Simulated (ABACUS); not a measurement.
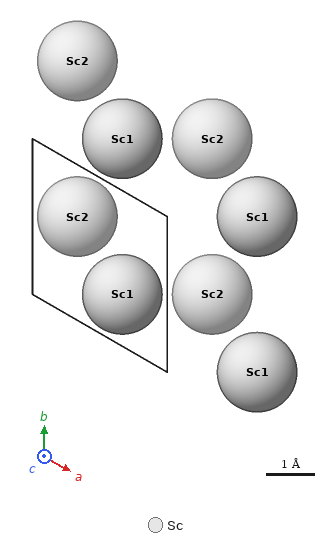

**Figure 1.** The structure as given in the input (spheres-only view of the cell of the calculation, repeated 2 × 2 × 1, along the c axis; atoms are numbered from 1 in the order of the input).

Run report: Sc, geometry relaxation (part 1 of 2)

The run: geometry relaxation of Sc (P6₃/mmc, 2 atoms in the cell). Method and program: Kohn-Sham DFT of a periodic cell, r2SCAN, SG15 ONCV 1.2 PBE, no spin polarisation (ABACUS 3.10.1).

The structure derives from an entry of the Crystallography Open Database.

**Input file**
```
INPUT_PARAMETERS
suffix              Sc
calculation         cell-relax
basis_type          pw
pseudo_dir          ./
symmetry            1
dft_functional      MGGA_X_R2SCAN+MGGA_C_R2SCAN
ecutwfc             91
pseudo_rcut         10
nspin               1
nbands              15
ks_solver           dav
smearing_method     fd
smearing_sigma      0.00367493
scf_thr             1e-08
scf_nmax            100
mixing_type         broyden
mixing_beta         0.7
cal_force           1
cal_stress          1
mixing_tau          1
relax_nmax          60
force_thr_ev        0.005
relax_method        cg
out_stru            1
stress_thr          0.2
kpar                4
```

**File STRU**
```
ATOMIC_SPECIES
Sc 44.9559 Sc_ONCV_PBE-1.2.upf

LATTICE_CONSTANT
6.2531037464

LATTICE_VECTORS
1.0000000000 0.0000000000 0.0000000000
-0.5000000000 0.8660254038 0.0000000000
0.0000000000 0.0000000000 1.5936234512

ATOMIC_POSITIONS
Cartesian

Sc
0.0
2
0.5000000000 0.2886751346 1.1952175884 1 1 1
-0.0000000001 0.5773502692 0.3984058628 1 1 1
```

**File KPT**
```
K_POINTS
0
Gamma
6 6 3 0 0 0
```

Launch command:
```bash
OMP_NUM_THREADS=1 mpirun -np 4 abacus > log
```

**What the program printed**
```
ABACUS v3.10.1

               Atomic-orbital Based Ab-initio Computation at UStc

 ------------------------------------------------------------------------------------

 READING GENERAL INFORMATION
                           global_out_dir = OUT.Sc/
                           global_in_card = INPUT
                               pseudo_dir = ./
                              orbital_dir =
                                    DSIZE = 4
                                    GSIZE = 1

 READING UNITCELL INFORMATION
                                    ntype = 1
                  lattice constant (Bohr) = 6.2531
              lattice constant (Angstrom) = 3.309

 READING ATOM TYPE 1
                               atom label = Sc
                      L=0, number of zeta = 1
                      L=1, number of zeta = 1
                      L=2, number of zeta = 1
             number of atom for this type = 2

                        TOTAL ATOM NUMBER = 2
CARTESIAN COORDINATES ( UNIT =       6.253103746400 Bohr ).
    atom                   x                   y                   z     mag                  vx                  vy                  vz
tauc_Sc1            0.5000000000        0.2886751346        1.1952175884  0.0000        0.0000000000        0.0000000000        0.0000000000
tauc_Sc2           -0.0000000001        0.5773502692        0.3984058628  0.0000        0.0000000000        0.0000000000        0.0000000000

                          Volume (Bohr^3) = 337.445
                             Volume (A^3) = 50.0042

 Lattice vectors: (Cartesian coordinate: in unit of a_0)
                   +1                  +0                  +0
                 -0.5           +0.866025                  +0
                   +0                  +0            +1.59362
 Reciprocal vectors: (Cartesian coordinate: in unit of 2 pi/a_0)
                   +1            +0.57735                  -0
                   -0             +1.1547                  -0
                   +0                  -0           +0.627501
 The esolver type has been set to : ksdft_pw

                PAO radial cut off (Bohr) = 10

 Read in pseudopotential file is Sc_ONCV_PBE-1.2.upf
                     pseudopotential type = NC
          exchange-correlation functional = PBE
                 nonlocal core correction = 0
                        valence electrons = 11
                                     lmax = 2
                           number of zeta = 0
                     number of projectors = 6
                           L of projector = 0
                           L of projector = 0
                           L of projector = 1
                           L of projector = 1
                           L of projector = 2
                           L of projector = 2
 XC functional updated to : MGGA_X_R2SCAN+MGGA_C_R2SCAN
          exchange-correlation functional = MGGA_X_R2SCAN+MGGA_C_R2SCAN
     initial pseudo atomic orbital number = 0

 SETUP THE ELECTRONS NUMBER
            electron number of element Sc = 11
      total electron number of element Sc = 22
            AUTOSET number of electrons:  = 22
                           occupied bands = 11
                                   NBANDS = 15
                                   NLOCAL = 18

%%%%%%%%%%%%%%%%%%%%%%%%%%%%%%%%%%%%%%%%%%%%%%%%%%%%%%%%%%%%%%%%%%%%%%%%%%%%%%%%%%%%%%%%%%%%%%%%%%%%%%%%%%
 Warning: the number of valence electrons in pseudopotential > 3 for Sc: [Ar] 3d1 4s2
 Pseudopotentials with additional electrons can yield (more) accurate outcomes, but may be less efficient.
 If you're confident that your chosen pseudopotential is appropriate, you can safely ignore this warning.
%%%%%%%%%%%%%%%%%%%%%%%%%%%%%%%%%%%%%%%%%%%%%%%%%%%%%%%%%%%%%%%%%%%%%%%%%%%%%%%%%%%%%%%%%%%%%%%%%%%%%%%%%%

 SETUP THE PLANE WAVE BASIS
 energy cutoff for charge/potential (unit:Ry) = 364
            fft grid for charge/potential = [ 40, 40, 64 ]
                        fft grid division = [ 1, 1, 1 ]
        big fft grid for charge/potential = [ 40, 40, 64 ]
                                     nbxx = 102400
                                     nrxx = 102400

 SETUP PLANE WAVES FOR CHARGE/POTENTIAL
                    number of plane waves = 39499
                         number of sticks = 967

 PARALLEL PW FOR CHARGE/POTENTIAL
     PROC   COLUMNS(POT)             PW
        1            967          39499
 --------------- sum -------------------
        1            967          39499
                            number of |g| = 1895
                                  max |g| = 360.138
                                  min |g| = 0

----------- Double Check Mixing Parameters Begin ------------
mixing_type: broyden
mixing_beta: 0.7
mixing_gg0: 1
mixing_gg0_min: 0.1
mixing_ndim: 8
----------- Double Check Mixing Parameters End ------------

 LATTICE VECTORS: (CARTESIAN COORDINATE: IN UNIT OF A0)
                   +1                  +0                  +0
                 -0.5           +0.866025                  +0
                   +0                  +0            +1.59362
                       right hand lattice = 1
                                   NORM_A = 1
                                   NORM_B = 1
                                   NORM_C = 1.59362
                           ALPHA (DEGREE) = 90
                           BETA  (DEGREE) = 90
                           GAMMA (DEGREE) = 120

 The lattice vectors have been changed (STRU_SIMPLE.cif)

(for optimal symmetric configuration:)
                             BRAVAIS TYPE = 4
                     BRAVAIS LATTICE NAME = 04. Hexagonal cell
                                    ibrav = 4
                                    IBRAV = 4
                                  BRAVAIS = HEXAGONAL CELL
                       LATTICE CONSTANT A = 1
                                C/A RATIO = 1.59362
Original cell was already a primitive cell.
                        ROTATION MATRICES = 24
              PURE POINT GROUP OPERATIONS = 12
                   SPACE GROUP OPERATIONS = 24
                                       C2 = 3
                                       C3 = 2
                                       C4 = 0
                                       C6 = 0
                                       S1 = 3
                                       S3 = 0
                                       S4 = 0
                                       S6 = 2
                              POINT GROUP = D_3d
                                       C2 = 7
                                       C3 = 2
                                       C4 = 0
                                       C6 = 2
                                       S1 = 7
                                       S3 = 2
                                       S4 = 0
                                       S6 = 2
               POINT GROUP IN SPACE GROUP = D_6h

 SETUP K-POINTS
                                    nspin = 1
                   Input type of k points = Monkhorst-Pack(Gamma)
                                   nkstot = 108
                       right hand lattice = 1
(for reciprocal lattice: )
                             BRAVAIS TYPE = 4
                     BRAVAIS LATTICE NAME = 04. Hexagonal cell
                                    ibrav = 4
                       right hand lattice = 1
(for k-lattice: )
                             BRAVAIS TYPE = 4
                     BRAVAIS LATTICE NAME = 04. Hexagonal cell
                                    ibrav = 4
                       right hand lattice = 1
                        ROTATION MATRICES = 24
                               nkstot_ibz = 14
K-POINTS REDUCTION ACCORDING TO SYMMETRY
     IBZ    DIRECT_X    DIRECT_Y    DIRECT_Z  WEIGHT  ibz2bz
       1  0.00000000  0.00000000  0.00000000  0.0093       0
       2 -0.16666667  0.16666667  0.00000000  0.0556       1
       3 -0.33333333  0.33333333  0.00000000  0.0556       2
       4  0.50000000  0.50000000  0.00000000  0.0278       3
       5 -0.16666667  0.33333333  0.00000000  0.0556       7
       6  0.50000000  0.33333333  0.00000000  0.1111       8
       7  0.33333333  0.33333333  0.00000000  0.0185      14
       8  0.00000000  0.00000000  0.33333333  0.0185      36
       9 -0.16666667  0.16666667  0.33333333  0.1111      37
      10 -0.33333333  0.33333333  0.33333333  0.1111      38
      11  0.50000000  0.50000000  0.33333333  0.0556      39
      12 -0.16666667  0.33333333  0.33333333  0.1111      43
      13  0.50000000  0.33333333  0.33333333  0.2222      44
      14  0.33333333  0.33333333  0.33333333  0.0370      50

                               nkstot now = 14
[... K-POINTS DIRECT COORDINATES: 14 rows ...]

           k-point number in this process = 4
       minimum distributed K point number = 3
[... stars of the k points ...]

[... K-POINTS CARTESIAN COORDINATES: 4 rows ...]

[... K-POINTS DIRECT COORDINATES: 4 rows ...]

 SETUP PLANE WAVES FOR WAVE FUNCTIONS
     energy cutoff for wavefunc (unit:Ry) = 91
              fft grid for wave functions = [ 40, 40, 64 ]
                    number of plane waves = 6705
                         number of sticks = 301

 PARALLEL PW FOR WAVE FUNCTIONS
     PROC   COLUMNS(POT)             PW
        1            301           6705
 --------------- sum -------------------
        1            301           6705

 SETUP NONLOCAL PSEUDOPOTENTIALS IN PLANE WAVE BASIS
 Sc non-local projectors:
 projector 1 L=0
 projector 2 L=0
 projector 3 L=1
 projector 4 L=1
 projector 5 L=2
 projector 6 L=2
      TOTAL NUMBER OF NONLOCAL PROJECTORS = 36

 Init Non-Local PseudoPotential table :
 Init Non-Local-Pseudopotential done.

                                     npwx = 4963

 -------------------------------------------
 STEP OF RELAXATION : 1
 -------------------------------------------
                                 init_chg = atomic

 PW ALGORITHM --------------- ION=   1  ELEC=   1--------------------------------
 Notice: Threshold on eigenvalues was too large.
 hsover_error=0.22 > DRHO=0.128577
 Origin diag ethr = 0.01
 New diag ethr = 0.000584442

 Density error is 0.102466592644
                          Error Threshold = 0.000584442017586
----------------------------------------------------------
     Energy           Rydberg                 eV
----------------------------------------------------------
 E_KohnSham     -183.7864471038      -2500.5428957878
 E_Harris       -186.8878896178      -2542.7401859966
 E_Fermi        0.7095665103         9.6541476507
----------------------------------------------------------

 PW ALGORITHM --------------- ION=   1  ELEC=   2--------------------------------

 Density error is 0.00300106107037
                          Error Threshold = 0.000465757239289
----------------------------------------------------------
     Energy           Rydberg                 eV
----------------------------------------------------------
 E_KohnSham     -183.8345346536      -2501.1971604670
 E_Harris       -183.4204906304      -2495.5638025290
 E_Fermi        0.6867288538         9.3434253926
----------------------------------------------------------

 PW ALGORITHM --------------- ION=   1  ELEC=   3--------------------------------

 Density error is 0.000569034344811
                          Error Threshold = 1.36411866835e-05
----------------------------------------------------------
     Energy           Rydberg                 eV
----------------------------------------------------------
 E_KohnSham     -183.8408699647      -2501.2833567967
 E_Harris       -183.9339659858      -2502.5499931449
 E_Fermi        0.6882652572         9.3643292337
----------------------------------------------------------

 PW ALGORITHM --------------- ION=   1  ELEC=   4--------------------------------

 Density error is 3.30166004683e-05
                          Error Threshold = 2.58651974914e-06
----------------------------------------------------------
     Energy           Rydberg                 eV
----------------------------------------------------------
 E_KohnSham     -183.8417825992      -2501.2957738258
 E_Harris       -183.7963883170      -2500.6781529322
 E_Fermi        0.6849458805         9.3191667968
----------------------------------------------------------

 PW ALGORITHM --------------- ION=   1  ELEC=   5--------------------------------

 Density error is 1.0117209812e-06
                          Error Threshold = 1.50075456674e-07
----------------------------------------------------------
     Energy           Rydberg                 eV
----------------------------------------------------------
 E_KohnSham     -183.8418067829      -2501.2961028622
 E_Harris       -183.8517840600      -2501.4318506809
 E_Fermi        0.6858176305         9.3310275643
----------------------------------------------------------

 PW ALGORITHM --------------- ION=   1  ELEC=   6--------------------------------

 Density error is 3.72959340988e-09
                          Error Threshold = 4.59873173272e-09
----------------------------------------------------------
     Energy           Rydberg                 eV
----------------------------------------------------------
 E_KohnSham     -183.8418071945      -2501.2961084620
 E_KS(sigma->0) -183.8402916481      -2501.2754883961
 E_Harris       -183.8413332432      -2501.2896600240
 E_band         -26.6831271835       -363.0425701543
 E_one_elec     -72.8227917343       -990.8049118542
 E_Hartree      39.2173698846        533.5796910045
 E_xc           -23.7577911811       -323.2413319567
 E_Ewald        -126.4755630710      -1720.7883155238
 E_entropy(-TS) -0.0030310927        -0.0412401318
 E_descf        0.0000000000         0.0000000000
 E_exx          0.0000000000         0.0000000000
 E_Fermi        0.6857294048         9.3298271910
----------------------------------------------------------

 charge density convergence is achieved
 final etot is -2501.2961085 eV
 EFERMI = 9.329827191 eV

 STATE ENERGY(eV) AND OCCUPATIONS    NSPIN == 1
[... levels at 4 further k points ...]

------------------------------------------------------------------------------------------
 TOTAL-FORCE (eV/Angstrom)
------------------------------------------------------------------------------------------
                       Sc1         0.0000000000         0.0000000000         0.0000000000
                       Sc2         0.0000000000         0.0000000000         0.0000000000
------------------------------------------------------------------------------------------

----------------------------------------------------------------
 TOTAL-STRESS (KBAR)
```
